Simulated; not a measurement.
# Bi: single-point calculation

- system: Bi (I4/mmm, 1 atom in the cell)
- method: DFT r2SCAN, scalar-relativistic, plane waves, PAW, no spin polarisation

The structure derives from a Materials Project entry. It belongs to a series of runs on one base structure; here: ratio of the length along z to the lengths across it x 0.92, volume and fractional coordinates fixed. Figures and captions count atoms from 1; the log counts them from 0 in places.

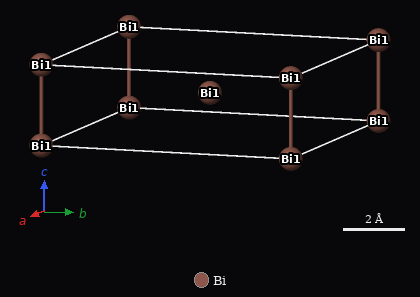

*The input geometry (ball-and-stick view of the cell 2 times as large as that of the calculation, set on its symmetry axes, seen slightly off an axis; atoms are numbered from 1 in the order of the input).*

Near neighbours in the crystal (not all of them lie inside the picture): Bi has 2 Bi at 2.71 Å.

Input file
```yaml
crystal:
  lattice:
    - [-4.3774736921, 4.3774736921, 1.3532120096]
    - [4.3774736921, -4.3774736921, 1.3532120096]
    - [4.3774736921, 4.3774736921, -1.3532120096]
  atoms:
    - { symbol: Bi, position: [0.0, 0.0, 0.0] }
basis:
  ecutwfc: 500
kpoints:
  mp_grid: { grid: [12, 12, 12] }
hamiltonian:
  xc: r2scan
scf:
  occupations: { method: gaussian, width: 0.05 }
output:
  forces: true
  stress: true
  eigenvalues: true
```

Launched with:
```bash
dft run input.yaml --threads 1 --pin off --max-ram 1228MiB --backend cpu --events-out ev --progress --plain --runs-dir out
```

Output
```
basis.fft_grid_basis auto: the FFT boxes are laid along the combinations [[1, 1, 0], [0, 1, 0], [0, 0, 1]] of the cell's own vectors, 2.706, 6.337 and 6.337 Å long. The dense box has 20×48×48 points. Along the cell's own vectors, as sized, it would have 48×48×48, 2.40 times as many. Of the 16 symmetry operations that the crystal satisfies within crystal.symmetry.tolerance (time reversal apart; of a slab, those that keep its plane) the dense box along the cell's own vectors carries 16, and the one as laid loses 12 of those. basis.fft_grid_basis: typed keeps the cell's own vectors: state it where this run's energies or levels are differenced outside the engine with another run's, or held beside a run that keeps those vectors.
Engine: dft, x86_64-unknown-linux-gnu
Pseudopotentials: kind: paw
Pseudopotential: Bi, paw, valence charge 15, recommended cutoff 500 eV (meta_gga), Bi.paw
Functional definition: r2SCAN
  parameter k0 = 0.174
  parameter k1 = 0.065
  parameter a1 = 4.9479
  exchange = r2scan_x(k0 = k0, k1 = k1, a1 = a1)
  correlation = r2scan_c
Crystal: 1 atoms, lattice volume = 103.722 Å³
Basis set: ecut = 500 eV, 2637 PW (Γ), FFT grids on a1+a2, a2, a3, exchange–correlation on 80×192×192 points (64 copies of the dense FFT grid, shifted against one another)
Bands: 12, of which v1, the nominal top of the filled ones, is band 8 counted from 1 (7 counted from 0)
Symmetry: 16 space group operations
Space group: I4/mmm (ITA 139), of the structure as read, at distance tolerance 4.7e-5 Å
k-points: 163 of 1728
Non-local potential: Bi, projectors of the file, l = 0: 2, l = 1: 2, l = 2: 2, l = 3: 2
PAW form: soft (Blöchl's): semilocal exchange-correlation on the pseudo side does not see the compensation charge
PAW frozen core: Bi, regenerated for the run's functional (the file was generated under x = pbe(κ = 0.804, μ = 0.2195149727645171), c = pbe(β = 0.06672455060314922))
PAW one-centre angular grid: Bi, 590 points (default); XC on 160 Gauss nodes
Initial density: superposition of atomic densities (neutral atoms: chi_scale 0, normalization atom), corrected by the library's trained network
Initial wavefunctions: pseudopotential atomic-orbital guess
Functional: x = r2scan, c = r2scan; τ floored in thin density (d = 2e-4 eV/Å³)
SCF iter   1: F=—  HF=-12409.672259 eV  |F-HF|=—  |Δ(HF+E_count)|=         —  Δρ=3.16e-3  dr2=1.95e-2  dr2_τ=1.08e-3  ethr=1.77e-3  ⟨swp⟩=6.2  Hψ=13228  notcnv=0
preconditioner: auto → LDOS  [metal: Δε(μ)=0.001 eV  Ē_g=8.446 eV  σ=0.050 eV  W_gap=0.01  n_scr=8 (ndim 8)  ℏωp=7.1 eV  f_vac=0.512  D(μ)=3.82/eV (n_scr^D=28)  β→1.0]
SCF iter   2: F=—  HF=-12409.679240 eV  |F-HF|=—  |Δ(HF+E_count)|=   6.98e-3  Δρ=1.41e-3  dr2=4.24e-3  dr2_τ=1.03e-4  ethr=1.30e-4  ⟨swp⟩=3.0  Hψ=4653  notcnv=0  defer=65
SCF iter   3: F=—  HF=-12409.676949 eV  |F-HF|=—  |Δ(HF+E_count)|=   2.29e-3  Δρ=8.31e-4  dr2=5.21e-4  dr2_τ=9.12e-6  ethr=2.82e-5  ⟨swp⟩=2.3  Hψ=3775  notcnv=0  defer=65
SCF iter   4: F=—  HF=-12409.677068 eV  |F-HF|=—  |Δ(HF+E_count)|=   1.19e-4  Δρ=2.62e-4  dr2=7.43e-5  dr2_τ=1.87e-6  ethr=3.48e-6  ⟨swp⟩=2.0  Hψ=3660  notcnv=0  defer=65
SCF iter   5: F=—  HF=-12409.677137 eV  |F-HF|=—  |Δ(HF+E_count)|=   6.92e-5  Δρ=8.22e-5  dr2=2.55e-6  dr2_τ=2.09e-7  ethr=4.95e-7  ⟨swp⟩=3.0  Hψ=3650  notcnv=0  defer=65
SCF iter   6: F=—  HF=-12409.677148 eV  |F-HF|=—  |Δ(HF+E_count)|=   1.11e-5  Δρ=2.38e-5  dr2=3.62e-7  dr2_τ=1.46e-8  ethr=1.70e-8  ⟨swp⟩=2.4  Hψ=3596  notcnv=0  defer=65
SCF iter   7: F=-12409.677149 eV  HF=-12409.677149 eV  |F-HF|=3.09e-8  |Δ(HF+E_count)|=   1.15e-6  Δρ=8.73e-6  dr2=9.30e-8  dr2_τ=2.66e-9  ethr=6.67e-10  ⟨swp⟩=9.6  Hψ=10981  notcnv=0
SCF 1 converged in 7 iterations: F = -12409.677149 eV  dr2 = 9.30e-8
  greatest PAW one-centre occupation: 0.986 electrons in one spin orbital (limit 2), on the Bi atom at site 0 (counted from 0), in its partial waves of l = 2
```

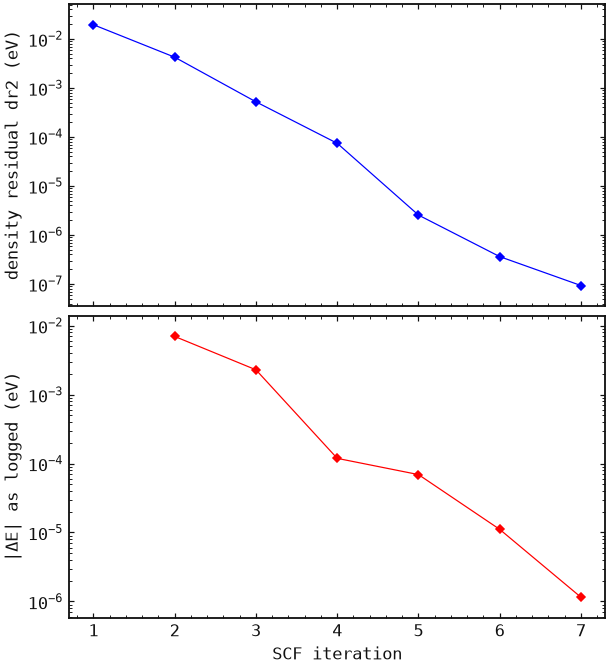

*Convergence of the self-consistent field: density residual dr2 and size of the energy change against the SCF iteration.*

The residual falls at every step.

```
SCF converged after 7 iterations
Free energy (F): -12409.677149 eV
Harris-Foulkes:  -12409.677149 eV  (|F-HF|=3.09e-8)
Internal energy: -12409.671256 eV  (E = F + TS)
E sigma→0 (E₀):  -12409.674203 eV
Entropy (-TS):   -0.005893 eV (-5.893 meV/atom)
Fermi energy:    -0.219821 eV
--- Per-component energies (eV) ---
  E_band       = -259.906106
  E_kinetic    = 301.567809
  E_local      = -2772.318185  (includes V_loc(G=0)·N_el)
  E_nonlocal   = 560.761368
  E_hartree    = 1045.023514
  E_xc         = -139.454142
  E_vxc        = -155.365228  (∫ρ·V_xc dr)
  E_paw        = -10688.992300  (= ΣΔE_a)
  E_vpaw       = -296.051896  (= ΣTr[D̂ρ^β])
  E_aug_tail   = -0.000273  (compensation charges beyond the density's cutoff)
  E_vtau       = 11.466321  (kinetic-family band-sum trace: ∫τ·v_τ [+ j·A + Jᵃ·Aᵃ] dr)
  E_ewald      = -717.134595
  E_core_change = 0.875547  (= ΣΔE_core)
  E_smearing   = -0.005893  (= −TS)
  E_closure    = 0.000000  (closes the sum)
  Σ components = -12409.677149   (vs F -12409.677149, Δ=0.00e0)
--- Forces (eV/Å), atoms counted from 1 ---
  atom   1  Bi     0.00000000     0.00000000    -0.00000000
  max |Σ_I F_I| component: 5.52e-30 eV/Å
--- Stress (GPa, compression-positive) ---
       -0.105293       0.000000       0.000000
        0.000000      -0.105293       0.000000
        0.000000      -0.000000       5.773973
  P = ⅓ Tr σ = 1.8545 GPa (18.545 kbar)
--- Band table (eV; the first three rows and the last of 163) ---
  k-point 0: bands = ["-24.2874", "-23.2871", "-23.2870", "-23.0904", "-23.0904", "-12.6885", "-1.8715", "-1.8715", "3.1062", "4.9508", "7.4237", "8.1363"]
  k-point 1: bands = ["-24.2874", "-23.2871", "-23.2870", "-23.0904", "-23.0904", "-12.6881", "-1.8909", "-1.8699", "3.1650", "4.9883", "7.1774", "7.8012"]
  k-point 2: bands = ["-24.2874", "-23.2870", "-23.2870", "-23.0904", "-23.0904", "-12.6871", "-1.9423", "-1.8653", "3.3290", "5.0920", "6.8126", "7.3564"]
  k-point 162: bands = ["-24.2874", "-23.2870", "-23.2869", "-23.0904", "-23.0904", "-12.6771", "-2.0958", "-2.0958", "4.2331", "6.6412", "6.6412", "7.0779"]
```

Key numbers

| quantity | value |
| --- | --- |
| outcome | converged |
| space group (tolerance 0.01 Å) | I4/mmm (139) |
| electrons treated | 15 |
| free energy | −12409.6771 eV |
| Fermi energy | −0.220 eV |
| gap on the k-point mesh | none (metallic) |
| pressure | 1.85 GPa |
| largest force (length of the vector) | under 0.001 eV/Å |
| hardware | 1 thread of an x86-64 CPU, shared host |
| wall time | 11 s |
| peak memory | 0.73 GiB |

Notes

Spin–orbit coupling is left out, which matters for Bi.
